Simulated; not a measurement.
## ScCl: a changed input and its effect

System: ScCl (4 atoms in the cell).
Method of run A: DFT PBEsol, scalar-relativistic, plane waves, PAW, no spin polarisation.

The structure derives from an entry of the Crystallography Open Database. Text and figures count atoms from 1; the logs count them from 0 in places.

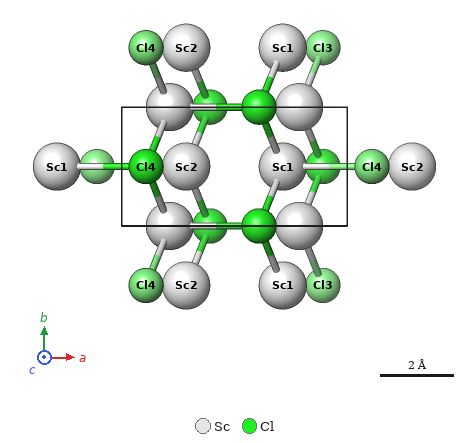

Fig. 1: The structure as given in the input (ball-and-stick view of the cell 2 times as large as that of the calculation, set on its symmetry axes, along the c axis; neighbours outside the cell are drawn fainter; atoms are numbered from 1 in the order of the input). An atom can appear more than once, as a periodic image. Near neighbours in the periodic cell (some may lie outside the picture): Sc has 3 Cl at 2.55 to 2.69 Å; Cl has 3 Sc at 2.55 to 2.69 Å.

## Input file, run A
```yaml
crystal:
  lattice:
    - [1.6323107678, 1.0627233669, 8.90333]
    - [-1.6323107678, 1.0627233669, 8.90333]
    - [0.0, -2.1254467338, 8.90333]
  atoms:
    - { symbol: Sc, position: [0.2137, 0.2137, 0.2137] }
    - { symbol: Sc, position: [0.7863, 0.7863, 0.7863] }
    - { symbol: Cl, position: [0.3914, 0.3914, 0.3914] }
    - { symbol: Cl, position: [0.6086, 0.6086, 0.6086] }
basis:
  ecutwfc: 420
kpoints:
  mp_grid: { grid: [18, 18, 18] }
hamiltonian:
  xc: pbesol
scf:
  occupations: { method: gaussian, width: 0.15 }
output:
  forces: true
  stress: true
  eigenvalues: true
```

Command:
```bash
dft run input.yaml --threads 1 --pin off --max-ram 2560MiB --backend cpu --events-out ev --progress --plain --runs-dir out
```

Hardware: 1 thread of Arm Neoverse V1, 24 GiB of memory available, shared host.

## Output, shortened to warnings, some set-up lines, iterations and results (run A)
```
Basis set: ecut = 420 eV, 1809 PW (Γ), FFT grids on a1−a2, a1−a3, a1, exchange–correlation on 48×48×128 points (8 copies of the dense FFT grid, shifted against one another)
Symmetry: 4 space group operations
k-points: 1550 of 5832
Initial density: superposition of atomic densities (neutral atoms: chi_scale 0, normalization atom), corrected by the library's trained network
[...]
SCF iter   1: F=—  HF=-6349.969828 eV  |F-HF|=—  |Δ(HF+E_count)|=         —  Δρ=4.41e-3  dr2=2.71e-2  ethr=1.77e-3  ⟨swp⟩=4.1  Hψ=148060  notcnv=0
SCF iter   2: F=—  HF=-6349.965290 eV  |F-HF|=—  |Δ(HF+E_count)|=   4.54e-3  Δρ=2.11e-3  dr2=3.28e-3  ethr=7.53e-5  ⟨swp⟩=2.2  Hψ=66291  notcnv=0
SCF iter   3: F=—  HF=-6349.964368 eV  |F-HF|=—  |Δ(HF+E_count)|=   9.22e-4  Δρ=4.85e-4  dr2=4.99e-4  ethr=9.11e-6  ⟨swp⟩=2.0  Hψ=59580  notcnv=0
SCF iter   4: F=—  HF=-6349.964319 eV  |F-HF|=—  |Δ(HF+E_count)|=   4.90e-5  Δρ=2.24e-4  dr2=9.23e-5  ethr=1.39e-6  ⟨swp⟩=2.7  Hψ=60738  notcnv=0
SCF iter   5: F=—  HF=-6349.964285 eV  |F-HF|=—  |Δ(HF+E_count)|=   3.42e-5  Δρ=8.10e-5  dr2=1.72e-5  ethr=2.56e-7  ⟨swp⟩=2.0  Hψ=54404  notcnv=0
SCF iter   6: F=—  HF=-6349.964283 eV  |F-HF|=—  |Δ(HF+E_count)|=   2.27e-6  Δρ=2.01e-5  dr2=9.58e-7  ethr=4.78e-8  ⟨swp⟩=2.0  Hψ=45655  notcnv=0
SCF iter   7: F=-6349.964283 eV  HF=-6349.964283 eV  |F-HF|=5.99e-8  |Δ(HF+E_count)|=   8.26e-8  Δρ=8.56e-6  dr2=8.57e-8  ethr=2.78e-10  ⟨swp⟩=3.4  Hψ=145171  notcnv=0
SCF 1 converged in 7 iterations: F = -6349.964283 eV  dr2 = 8.57e-8
SCF converged after 7 iterations
Free energy (F): -6349.964283 eV
Harris-Foulkes:  -6349.964283 eV  (|F-HF|=5.99e-8)
Internal energy: -6349.879007 eV  (E = F + TS)
E sigma→0 (E₀):  -6349.921645 eV
Entropy (-TS):   -0.085276 eV (-21.319 meV/atom)
Fermi energy:    7.416981 eV
--- Per-component energies (eV) ---
  E_band       = -395.888185
  E_kinetic    = 843.804267
  E_local      = -2569.093349  (includes V_loc(G=0)·N_el)
  E_nonlocal   = 224.684274
  E_hartree    = 915.284215
  E_xc         = -418.947884
  E_vxc        = -500.294824  (∫ρ·V_xc dr)
  E_paw        = -3147.090266  (= ΣΔE_a)
  E_vpaw       = -225.548582  (= ΣTr[D̂ρ^β])
  E_aug_tail   = 0.000208  (compensation charges beyond the density's cutoff)
  E_ewald      = -2198.935386
  E_core_change = 0.414914  (= ΣΔE_core)
  E_smearing   = -0.085276  (= −TS)
  E_closure    = 0.000000  (closes the sum)
  Σ components = -6349.964283   (vs F -6349.964283, Δ=0.00e0)
--- Forces (eV/Å), atoms counted from 1 ---
  atom   1  Sc     0.00000000     0.02860943     0.32002557
  atom   2  Sc     0.00000000    -0.02860943    -0.32002557
  atom   3  Cl     0.00000000     0.20044129     0.30573727
  atom   4  Cl     0.00000000    -0.20044129    -0.30573727
  max |Σ_I F_I| component: 0.00e0 eV/Å
--- Stress (GPa, compression-positive) ---
        3.347665       0.000000       0.000000
        0.000000      -5.333679      -1.787867
        0.000000      -1.787865      -1.031991
  P = ⅓ Tr σ = -1.0060 GPa (-10.060 kbar)
```

For run B the input was changed thus:
```diff
-    - [1.6323107678, 1.0627233669, 8.90333]
-    - [-1.6323107678, 1.0627233669, 8.90333]
-    - [0.0, -2.1254467338, 8.90333]
+    - [1.6844057923, 1.0326462904, 8.90333]
+    - [-1.6844057923, 1.0326462904, 8.90333]
+    - [0.0, -2.0652925809, 8.90333]
+  write_density: true
+  write_potential: true
+  elf: true
+  volumetric_format: npy
```

Predict how the results change.

With the same functional and potentials, run B lies 27.5 meV per atom lower. The pressure goes from −1.01 to −1.46 GPa. The volume per atom goes from 23.17 to 23.23 Å³. The number of SCF iterations is the same. The plane waves at Γ go from 1809 to 1795. On the same kind of shared host run B took about 1.5 times as long.

## Output, shortened to warnings, some set-up lines, iterations and results (run B)
```
Basis set: ecut = 420 eV, 1795 PW (Γ), FFT grids on a1−a2, a2, −a2+a3, exchange–correlation on 48×128×48 points (8 copies of the dense FFT grid, shifted against one another)
Symmetry: 4 space group operations
k-points: 1550 of 5832
Initial density: superposition of atomic densities (neutral atoms: chi_scale 0, normalization atom), corrected by the library's trained network
[...]
SCF iter   1: F=—  HF=-6350.080156 eV  |F-HF|=—  |Δ(HF+E_count)|=         —  Δρ=4.34e-3  dr2=2.79e-2  ethr=1.77e-3  ⟨swp⟩=4.1  Hψ=148146  notcnv=0
SCF iter   2: F=—  HF=-6350.075520 eV  |F-HF|=—  |Δ(HF+E_count)|=   4.64e-3  Δρ=2.17e-3  dr2=3.61e-3  ethr=7.75e-5  ⟨swp⟩=2.1  Hψ=64415  notcnv=0
SCF iter   3: F=—  HF=-6350.074494 eV  |F-HF|=—  |Δ(HF+E_count)|=   1.03e-3  Δρ=5.13e-4  dr2=5.52e-4  ethr=1.00e-5  ⟨swp⟩=2.0  Hψ=59550  notcnv=0
SCF iter   4: F=—  HF=-6350.074437 eV  |F-HF|=—  |Δ(HF+E_count)|=   5.75e-5  Δρ=2.37e-4  dr2=1.08e-4  ethr=1.53e-6  ⟨swp⟩=2.6  Hψ=61642  notcnv=0
SCF iter   5: F=—  HF=-6350.074414 eV  |F-HF|=—  |Δ(HF+E_count)|=   2.31e-5  Δρ=8.22e-5  dr2=1.91e-5  ethr=3.01e-7  ⟨swp⟩=2.1  Hψ=54828  notcnv=0
SCF iter   6: F=—  HF=-6350.074395 eV  |F-HF|=—  |Δ(HF+E_count)|=   1.92e-5  Δρ=2.04e-5  dr2=9.58e-7  ethr=5.32e-8  ⟨swp⟩=2.0  Hψ=44403  notcnv=0
SCF iter   7: F=-6350.074395 eV  HF=-6350.074395 eV  |F-HF|=6.89e-8  |Δ(HF+E_count)|=   6.92e-8  Δρ=8.88e-6  dr2=9.07e-8  ethr=2.78e-10  ⟨swp⟩=7.3  Hψ=242462  notcnv=0
SCF 1 converged in 7 iterations: F = -6350.074395 eV  dr2 = 9.07e-8
SCF converged after 7 iterations
Free energy (F): -6350.074395 eV
Harris-Foulkes:  -6350.074395 eV  (|F-HF|=6.89e-8)
Internal energy: -6349.981851 eV  (E = F + TS)
E sigma→0 (E₀):  -6350.028123 eV
Entropy (-TS):   -0.092544 eV (-23.136 meV/atom)
Fermi energy:    7.379601 eV
--- Per-component energies (eV) ---
  E_band       = -397.175002
  E_kinetic    = 843.347632
  E_local      = -2566.719702  (includes V_loc(G=0)·N_el)
  E_nonlocal   = 224.485630
  E_hartree    = 913.637178
  E_xc         = -418.818703
  E_vxc        = -500.121418  (∫ρ·V_xc dr)
  E_paw        = -3147.013559  (= ΣΔE_a)
  E_vpaw       = -225.433699  (= ΣTr[D̂ρ^β])
  E_aug_tail   = 0.000208  (compensation charges beyond the density's cutoff)
  E_ewald      = -2199.315450
  E_core_change = 0.414914  (= ΣΔE_core)
  E_smearing   = -0.092544  (= −TS)
  E_closure    = -0.000000  (closes the sum)
  Σ components = -6350.074395   (vs F -6350.074395, Δ=0.00e0)
--- Forces (eV/Å), atoms counted from 1 ---
  atom   1  Sc     0.00000000     0.01439329     0.35554685
  atom   2  Sc     0.00000000    -0.01439329    -0.35554685
  atom   3  Cl     0.00000000     0.10696167     0.35233654
  atom   4  Cl     0.00000000    -0.10696167    -0.35233654
  max |Σ_I F_I| component: 0.00e0 eV/Å
--- Stress (GPa, compression-positive) ---
        0.607428       0.000000       0.000000
        0.000000      -3.622837      -0.957025
        0.000000      -0.957023      -1.352461
  P = ⅓ Tr σ = -1.4560 GPa (-14.560 kbar)
```

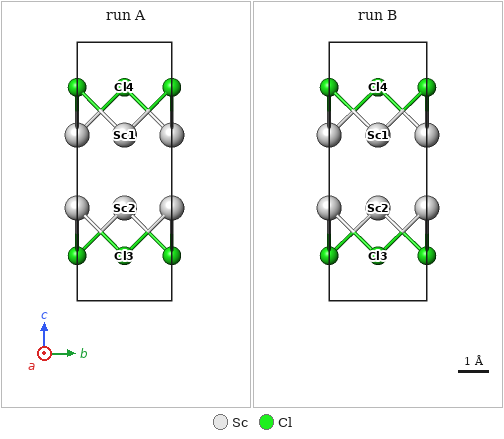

Fig. 2: The two input geometries at one scale (ball-and-stick view of the cell 2 times as large as that of the calculation, set on its symmetry axes, along the a axis). The atoms keep their places relative to the cell (all moves are under 0.005 Å). The drawn cell changes as follows: a 6.376 → 6.196 Å (−2.8 %), b 3.265 → 3.369 Å (+3.2 %), c 9.154 → 9.140 Å (−0.2 %), β 103.4° → 103.1°; the volume changes by +0.3 %. Among the contacts that change: Sc1–Cl4 2.687 → 2.640 Å.

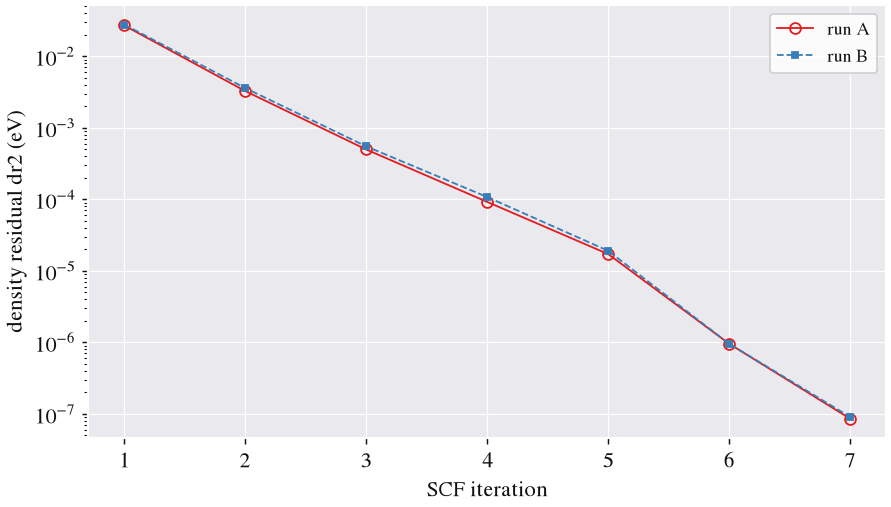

Fig. 3: Convergence of the two runs: density residual dr2 against the SCF iteration. Run A takes 7 iterations in all, and run B takes 7.

## The two runs side by side

| quantity | run A | run B |
| --- | --- | --- |
| outcome | converged | converged |
| free energy per atom (eV) | −1587.4911 | −1587.5186 |
| energy per atom, smearing taken to zero (eV) | −1587.4804 | −1587.5070 |
| gap on the mesh (eV) | 0.00 | 0.00 |
| pressure (GPa) | −1.01 | −1.46 |
| volume per atom (Å³) | 23.17 | 23.23 |
| largest force (eV/Å) | 0.366 | 0.368 |
| SCF iterations | 7 | 7 |
| irreducible k-points | 1550 | 1550 |
| plane waves at Γ | 1809 | 1795 |
| wall time (shared host) | 3 min | 4.4 min |
